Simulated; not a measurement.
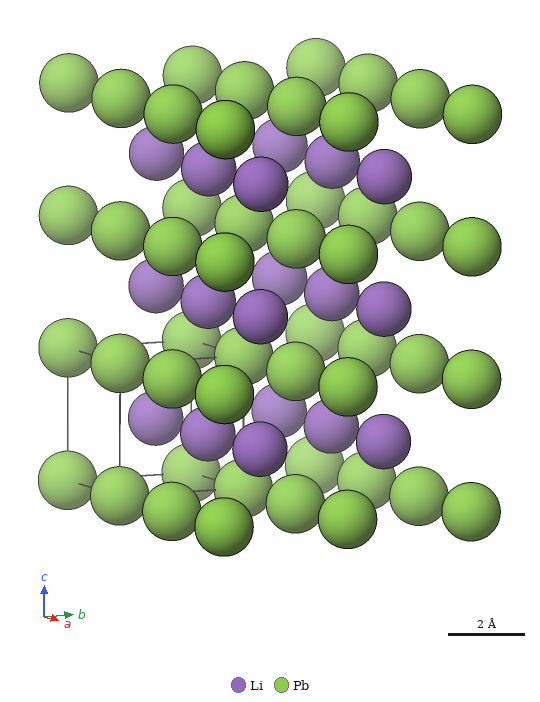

**Figure 1.** The input geometry (spheres-only view of the cell of the calculation, repeated 3 × 2 × 3, seen slightly off an axis). An atom can appear more than once, as a periodic image.

## LiPb: geometry relaxation (part 1 of 2)

LiPb (R-3m, 2 atoms in the cell), computed with DFT LDA, scalar-relativistic, plane waves, PAW, no spin polarisation.

The structure derives from an entry of the Crystallography Open Database.

## Input
```yaml
crystal:
  lattice:
    - [2.4935002839, 1.4396230601, 2.06267]
    - [-2.4935002839, 1.4396230601, 2.06267]
    - [0.0, -2.8792461203, 2.06267]
  atoms:
    - { symbol: Li, position: [0.5, 0.5, 0.5] }
    - { symbol: Pb, position: [0.0, 0.0, 0.0] }
basis:
  ecutwfc: 420
kpoints:
  mp_grid: { grid: [12, 12, 12] }
hamiltonian:
  xc: lda
scf:
  occupations: { method: gaussian, width: 0.1 }
output:
  forces: true
  stress: true
  eigenvalues: true
  write_density: true
  write_potential: true
  elf: true
  volumetric_format: npy
relax:
  adjacent_minimum: "off"
  f_tol: 0.005
  max_steps: 80
  cell: { stress_tol: 0.05 }
```

Run as:
```bash
dft run input.yaml --threads 1 --pin off --max-ram 3072MiB --backend cpu --events-out ev --progress --plain --runs-dir out
```

## The program's output
```
Engine: dft, x86_64-unknown-linux-gnu
Pseudopotentials: kind: paw
Pseudopotential: Li, paw, valence charge 3, recommended cutoff 420 eV (normal), Li.paw
Pseudopotential: Pb, paw, valence charge 14, recommended cutoff 420 eV (normal), Pb.paw
Functional definition: SPW92
  exchange = slater_x
  correlation = pw_c
Crystal: 2 atoms, lattice volume = 44.426 Å³
Basis set: ecut = 420 eV, 871 PW (Γ)
Bands: 13, of which v1, the nominal top of the filled ones, is band 9 counted from 1 (8 counted from 0)
Symmetry: 12 space group operations
Space group: R-3m (ITA 166), of the structure as read, at distance tolerance 3.5e-5 Å
k-points: 189 of 1728
Non-local potential: Li, projectors of the file, l = 0: 3, l = 1: 2, l = 2: 1
Non-local potential: Pb, projectors of the file, l = 0: 2, l = 1: 2, l = 2: 2, l = 3: 2
PAW form: soft (Blöchl's): semilocal exchange-correlation on the pseudo side does not see the compensation charge
PAW frozen core: Pb, regenerated for the run's functional, and the local potential with it (the file was generated under x = pbe(κ = 0.804, μ = 0.2195149727645171), c = pbe(β = 0.06672455060314922))
PAW one-centre angular grid: Li, 110 points (default); XC on 64 Gauss nodes
PAW one-centre angular grid: Pb, 590 points (default); XC on 64 Gauss nodes
Initial density: superposition of atomic densities (neutral atoms: chi_scale 0, normalization atom), corrected by the library's trained network
Initial wavefunctions: pseudopotential atomic-orbital guess
Functional: x = slater, c = lda
SCF iter   1: F=—  HF=-11804.628076 eV  |F-HF|=—  |Δ(HF+E_count)|=         —  Δρ=5.29e-3  dr2=6.22e-3  ethr=1.77e-3  ⟨swp⟩=5.8  Hψ=13572  notcnv=0
preconditioner: auto → none  [metal: Δε(μ)=0.023 eV  Ē_g=17.706 eV  σ=0.100 eV  W_gap=0.13  n_scr=6 (ndim 8)  ℏωp=21.6 eV  f_vac=0.000  D(μ)=0.83/eV (n_scr^D=6)  sad-step TF]
SCF iter   2: F=—  HF=-11804.623465 eV  |F-HF|=—  |Δ(HF+E_count)|=   4.61e-3  Δρ=2.56e-3  dr2=1.68e-3  ethr=3.66e-5  ⟨swp⟩=2.5  Hψ=5018  notcnv=0
SCF iter   3: F=—  HF=-11804.622180 eV  |F-HF|=—  |Δ(HF+E_count)|=   1.29e-3  Δρ=1.96e-4  dr2=1.10e-5  ethr=9.87e-6  ⟨swp⟩=2.2  Hψ=3980  notcnv=0
SCF iter   4: F=—  HF=-11804.622181 eV  |F-HF|=—  |Δ(HF+E_count)|=   9.41e-7  Δρ=7.95e-5  dr2=2.09e-6  ethr=6.45e-8  ⟨swp⟩=2.3  Hψ=3938  notcnv=0
SCF iter   5: F=—  HF=-11804.622181 eV  |F-HF|=—  |Δ(HF+E_count)|=   1.65e-7  Δρ=1.98e-5  dr2=7.48e-8  ethr=1.23e-8  ⟨swp⟩=2.0  Hψ=3703  notcnv=0
SCF iter   6: F=-11804.622181 eV  HF=-11804.622181 eV  |F-HF|=1.01e-9  |Δ(HF+E_count)|=   1.38e-7  Δρ=1.26e-6  dr2=1.39e-9  ethr=4.40e-10  ⟨swp⟩=10.0  Hψ=15311  notcnv=0
SCF 1 converged in 6 iterations: F = -11804.622181 eV  dr2 = 1.39e-9
  greatest PAW one-centre occupation: 1.000 electrons in one spin orbital (limit 2), on the Li atom at site 0 (counted from 0), in its partial waves of l = 0
relax step   1: F+E_penalty+E_count = -11804.62218080 eV  Δ(F+E_penalty+E_count) = +0.000e0 eV  max|allowed force component| = 1.118e-30 eV/Å  Δτ_max = 0.0000 Å  P = -2.305 GPa  Ω = 44.426 Å³  (6 SCF iters, dr2 threshold 1.00e-7 eV, accepted)
Crystal: 2 atoms, lattice volume = 40.806 Å³
Basis set: ecut = 420 eV, 781 PW (Γ)
Initial density: handed on by an earlier stage of this run
Initial wavefunctions: those handed on with the density
iter 1 solved again at ethr=1.37e-5 eV; its pass at ethr=3.10e-3 eV (dr2=2.33e-3 eV) is discarded
SCF iter   1: F=—  HF=-11804.644118 eV  |F-HF|=—  |Δ(HF+E_count)|=         —  Δρ=2.03e-3  dr2=2.69e-3  ethr=1.37e-5  ⟨swp⟩=2.4  Hψ=20513  notcnv=0
preconditioner: auto → none  [metal: Δε(μ)=0.053 eV  Ē_g=18.027 eV  σ=0.100 eV  W_gap=0.28  n_scr=6 (ndim 8)  ℏωp=22.5 eV  f_vac=0.000  D(μ)=0.74/eV (n_scr^D=0)]
SCF iter   2: F=—  HF=-11804.642909 eV  |F-HF|=—  |Δ(HF+E_count)|=   1.21e-3  Δρ=9.92e-4  dr2=1.66e-4  ethr=1.37e-5  ⟨swp⟩=2.1  Hψ=3856  notcnv=0
SCF iter   3: F=—  HF=-11804.642880 eV  |F-HF|=—  |Δ(HF+E_count)|=   2.95e-5  Δρ=3.40e-4  dr2=1.79e-5  ethr=9.74e-7  ⟨swp⟩=1.9  Hψ=3681  notcnv=0
SCF iter   4: F=—  HF=-11804.642881 eV  |F-HF|=—  |Δ(HF+E_count)|=   1.75e-6  Δρ=3.42e-5  dr2=2.86e-7  ethr=1.05e-7  ⟨swp⟩=2.0  Hψ=2736  notcnv=0
SCF iter   5: F=-11804.642881 eV  HF=-11804.642881 eV  |F-HF|=6.33e-10  |Δ(HF+E_count)|=   1.11e-7  Δρ=1.55e-6  dr2=8.69e-10  ethr=1.18e-9  ⟨swp⟩=9.9  Hψ=17003  notcnv=0
SCF 2 converged in 5 iterations: F = -11804.642881 eV  dr2 = 8.69e-10
relax step   2: F+E_penalty+E_count = -11804.64288147 eV  Δ(F+E_penalty+E_count) = -2.070e-2 eV  max|allowed force component| = 1.275e-29 eV/Å  Δτ_max = 0.0000 Å  P = +0.794 GPa  Ω = 40.806 Å³  energy of the carried Pulay correction = +3.398e-4 eV  (5 SCF iters, dr2 threshold 2.00e-7 eV, accepted)
Crystal: 2 atoms, lattice volume = 41.660 Å³
Basis set: ecut = 420 eV, 799 PW (Γ)
iter 1 solved again at ethr=3.41e-7 eV; its pass at ethr=3.10e-3 eV (dr2=5.79e-5 eV) is discarded
SCF iter   1: F=—  HF=-11804.644824 eV  |F-HF|=—  |Δ(HF+E_count)|=         —  Δρ=5.21e-4  dr2=1.84e-4  ethr=3.41e-7  ⟨swp⟩=3.0  Hψ=20313  notcnv=0
eigensolver tolerance schedule calibrated: the retry pair's looser diagonalisation under-reported the residual by θ = 0.69 (0.17/decade); ethr = c·dr2/N_el runs at the constant in force after the calibration composes with the one it found (an armed cap, an earlier calibration), c = 3.3e-2
preconditioner: auto → none  [metal: Δε(μ)=0.044 eV  Ē_g=18.018 eV  σ=0.100 eV  W_gap=0.24  n_scr=6 (ndim 8)  ℏωp=22.3 eV  f_vac=0.000  D(μ)=0.72/eV (n_scr^D=0)]
SCF iter   2: F=—  HF=-11804.644742 eV  |F-HF|=—  |Δ(HF+E_count)|=   8.21e-5  Δρ=2.54e-4  dr2=1.14e-5  ethr=3.41e-7  ⟨swp⟩=2.0  Hψ=3881  notcnv=0
SCF iter   3: F=—  HF=-11804.644740 eV  |F-HF|=—  |Δ(HF+E_count)|=   2.12e-6  Δρ=8.56e-5  dr2=1.20e-6  ethr=2.24e-8  ⟨swp⟩=2.0  Hψ=3886  notcnv=0
SCF iter   4: F=-11804.644740 eV  HF=-11804.644740 eV  |F-HF|=6.42e-9  |Δ(HF+E_count)|=   9.56e-8  Δρ=8.76e-6  dr2=2.02e-8  ethr=3.92e-10  ⟨swp⟩=10.5  Hψ=17777  notcnv=0
SCF 3 converged in 4 iterations: F = -11804.644740 eV  dr2 = 2.02e-8
  Residual-converged pass: ⟨swp⟩=1.0  Hψ=3221  notcnv=0  max |occ|·‖R‖ = 7.1e-9 eV (tolerance 1.0e-8 eV)  dr2=2.02e-8  dr2_onsite=9.85e-9  max |Δocc| = 3.9e-10
relax step   3: F+E_penalty+E_count = -11804.64474027 eV  Δ(F+E_penalty+E_count) = -1.859e-3 eV  max|allowed force component| = 2.104e-30 eV/Å  Δτ_max = 0.0000 Å  P = -0.076 GPa  Ω = 41.660 Å³  energy of the carried Pulay correction = +2.552e-4 eV  (4 SCF iters, dr2 threshold 2.00e-7 eV, accepted)
Crystal: 2 atoms, lattice volume = 41.587 Å³
iter 1 solved again at ethr=1.49e-8 eV; its pass at ethr=3.10e-3 eV (dr2=2.52e-6 eV) is discarded
SCF iter   1: F=—  HF=-11804.644805 eV  |F-HF|=—  |Δ(HF+E_count)|=         —  Δρ=7.31e-5  dr2=3.05e-6  ethr=1.49e-8  ⟨swp⟩=3.0  Hψ=19698  notcnv=0
preconditioner: auto → none  [metal: Δε(μ)=0.047 eV  Ē_g=18.007 eV  σ=0.100 eV  W_gap=0.25  n_scr=6 (ndim 8)  ℏωp=22.3 eV  f_vac=0.000  D(μ)=0.72/eV (n_scr^D=0)]
SCF iter   2: F=—  HF=-11804.644805 eV  |F-HF|=—  |Δ(HF+E_count)|=   8.78e-7  Δρ=3.33e-5  dr2=3.93e-7  ethr=1.49e-8  ⟨swp⟩=2.9  Hψ=3891  notcnv=0
SCF iter   3: F=-11804.644804 eV  HF=-11804.644804 eV  |F-HF|=4.53e-9  |Δ(HF+E_count)|=   5.56e-8  Δρ=7.58e-6  dr2=2.10e-8  ethr=4.98e-10  ⟨swp⟩=9.3  Hψ=15588  notcnv=0
SCF 4 converged in 3 iterations: F = -11804.644804 eV  dr2 = 2.10e-8
relax step   4: F+E_penalty+E_count = -11804.64480447 eV  Δ(F+E_penalty+E_count) = -6.420e-5 eV  max|allowed force component| = 5.259e-31 eV/Å  Δτ_max = 0.0000 Å  P = -0.006 GPa  Ω = 41.587 Å³  energy of the carried Pulay correction = +2.623e-4 eV  (3 SCF iters, dr2 threshold 8.46e-8 eV, accepted)
Initial wavefunctions: pseudopotential atomic-orbital guess (no wavefunctions were taken with the density)
iter 1 solved again at ethr=4.23e-9 eV; its pass at ethr=3.10e-3 eV (dr2=7.19e-7 eV) is discarded
SCF iter   1: F=—  HF=-11804.644569 eV  |F-HF|=—  |Δ(HF+E_count)|=         —  Δρ=7.16e-5  dr2=3.92e-7  ethr=4.23e-9  ⟨swp⟩=4.0  Hψ=21702  notcnv=0
preconditioner: auto → none  [metal: Δε(μ)=0.047 eV  Ē_g=18.008 eV  σ=0.100 eV  W_gap=0.25  n_scr=6 (ndim 8)  ℏωp=22.3 eV  f_vac=0.000  D(μ)=0.72/eV (n_scr^D=0)]
SCF iter   2: F=—  HF=-11804.644569 eV  |F-HF|=—  |Δ(HF+E_count)|=   6.51e-8  Δρ=3.33e-5  dr2=7.73e-8  ethr=2.31e-9  ⟨swp⟩=2.0  Hψ=3591  notcnv=0
SCF iter   3: F=—  HF=-11804.644569 eV  |F-HF|=—  |Δ(HF+E_count)|=  7.89e-10  Δρ=5.05e-6  dr2=3.31e-9  ethr=4.55e-10  ⟨swp⟩=1.5  Hψ=2741  notcnv=0
SCF iter   4: F=—  HF=-11804.644569 eV  |F-HF|=—  |Δ(HF+E_count)|=  6.48e-10  Δρ=6.58e-7  dr2=4.67e-11  ethr=1.95e-11  ⟨swp⟩=2.0  Hψ=3764  notcnv=0
SCF iter   5: F=-11804.644569 eV  HF=-11804.644569 eV  |F-HF|=5.46e-12  |Δ(HF+E_count)|=  1.27e-11  Δρ=4.72e-8  dr2=4.48e-13  ethr=1.00e-12  ⟨swp⟩=6.7  Hψ=10897  notcnv=0
SCF 5 converged in 5 iterations: F = -11804.644569 eV  dr2 = 4.48e-13
relax step   5: F+E_penalty+E_count = -11804.64456865 eV  Δ(F+E_penalty+E_count) = +2.358e-4 eV  max|allowed force component| = 9.203e-31 eV/Å  Δτ_max = 0.0000 Å  P = -0.009 GPa  Ω = 41.587 Å³  stress off target by 5.31e-2 GPa  SCF on the basis re-selected at this cell (its energy is not comparable with the rows above)  (5 SCF iters)
basis re-selected at this cell: Δ(F+E_penalty+E_count) = +2.358e-4 eV, ΔP = -0.004 GPa vs the last step (what re-selecting the basis moved, of the pressure what is left beyond the Pulay correction that the steps carried, after the strain that the cell walked since its last selection, with what the two solves' SCF thresholds leave and, on support functions, any second-order correction that the steps lacked; it is no measure of the basis error at this ecutwfc). This SCF's stress stands 5.31e-2 GPa from its target on what of the cell is left free (relax.cell.stress_tol is 5.00e-2 GPa) and its largest allowed force component is 9.20e-31 eV/Å (relax.f_tol is 5.00e-3 eV/Å): not within both, so this SCF does not close the relaxation
Crystal: 2 atoms, lattice volume = 41.577 Å³
iter 1 solved again at ethr=4.63e-9 eV; its pass at ethr=3.10e-3 eV (dr2=7.87e-7 eV) is discarded
SCF iter   1: F=—  HF=-11804.644577 eV  |F-HF|=—  |Δ(HF+E_count)|=         —  Δρ=3.71e-5  dr2=6.42e-7  ethr=4.63e-9  ⟨swp⟩=3.2  Hψ=19495  notcnv=0
preconditioner: auto → none  [metal: Δε(μ)=0.047 eV  Ē_g=18.009 eV  σ=0.100 eV  W_gap=0.25  n_scr=6 (ndim 8)  ℏωp=22.3 eV  f_vac=0.000  D(μ)=0.72/eV (n_scr^D=0)]
SCF iter   2: F=—  HF=-11804.644577 eV  |F-HF|=—  |Δ(HF+E_count)|=   1.03e-7  Δρ=1.70e-5  dr2=1.20e-7  ethr=3.77e-9  ⟨swp⟩=1.0  Hψ=2457  notcnv=0
SCF iter   3: F=-11804.644577 eV  HF=-11804.644577 eV  |F-HF|=1.16e-9  |Δ(HF+E_count)|=   1.20e-8  Δρ=2.25e-6  dr2=1.75e-9  ethr=4.15e-11  ⟨swp⟩=6.7  Hψ=13287  notcnv=0
SCF 6 converged in 3 iterations: F = -11804.644577 eV  dr2 = 1.75e-9
relax step   6: F+E_penalty+E_count = -11804.64457714 eV  Δ(F+E_penalty+E_count) = -8.486e-6 eV  max|allowed force component| = 7.889e-30 eV/Å  Δτ_max = 0.0000 Å  P = +0.000 GPa  Ω = 41.577 Å³  energy of the carried Pulay correction = +9.107e-7 eV  (3 SCF iters, dr2 threshold 7.05e-9 eV, accepted)
iter 1 solved again at ethr=1.42e-9 eV; its pass at ethr=3.10e-3 eV (dr2=2.41e-7 eV) is discarded
SCF iter   1: F=—  HF=-11804.644575 eV  |F-HF|=—  |Δ(HF+E_count)|=         —  Δρ=1.07e-5  dr2=2.59e-9  ethr=1.42e-9  ⟨swp⟩=4.4  Hψ=22124  notcnv=0
SCF iter   2: F=—  HF=-11804.644575 eV  |F-HF|=—  |Δ(HF+E_count)|=   6.64e-8  Δρ=5.28e-6  dr2=3.75e-10  ethr=1.52e-11  ⟨swp⟩=2.2  Hψ=3738  notcnv=0
SCF iter   3: F=—  HF=-11804.644575 eV  |F-HF|=—  |Δ(HF+E_count)|=   9.75e-9  Δρ=1.56e-6  dr2=3.54e-11  ethr=2.21e-12  ⟨swp⟩=1.0  Hψ=2457  notcnv=0
SCF iter   4: F=-11804.644575 eV  HF=-11804.644575 eV  |F-HF|=7.28e-12  |Δ(HF+E_count)|=  9.28e-10  Δρ=1.57e-8  dr2=5.16e-14  ethr=1.00e-12  ⟨swp⟩=6.2  Hψ=11708  notcnv=0
SCF 7 converged in 4 iterations: F = -11804.644575 eV  dr2 = 5.16e-14
relax step   7: F+E_penalty+E_count = -11804.64457544 eV  Δ(F+E_penalty+E_count) = +1.698e-6 eV  max|allowed force component| = 9.861e-31 eV/Å  Δτ_max = 0.0000 Å  P = -0.000 GPa  Ω = 41.577 Å³  stress off target by 3.55e-3 GPa  SCF on the basis re-selected at this cell (its energy is not comparable with the rows above)  (4 SCF iters)
```

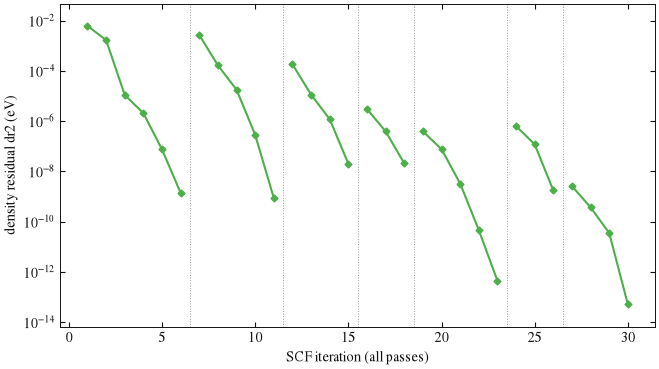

**Figure 2.** Convergence of the self-consistent field: density residual dr2 against the SCF iteration. The dotted lines part the SCF passes of the relaxation: geometry steps, rejected trials and re-solves on a re-selected basis. The 7 passes take 3 to 6 iterations each, 30 in all.

Run time: a run of the LDA cell relaxation behind this (2 atoms in its input) took 24 s of wall time on one thread of Intel Xeon 6975P-C (Granite Rapids), with a peak memory of 0.47 GiB. The host was shared with other jobs. The program was a development build.
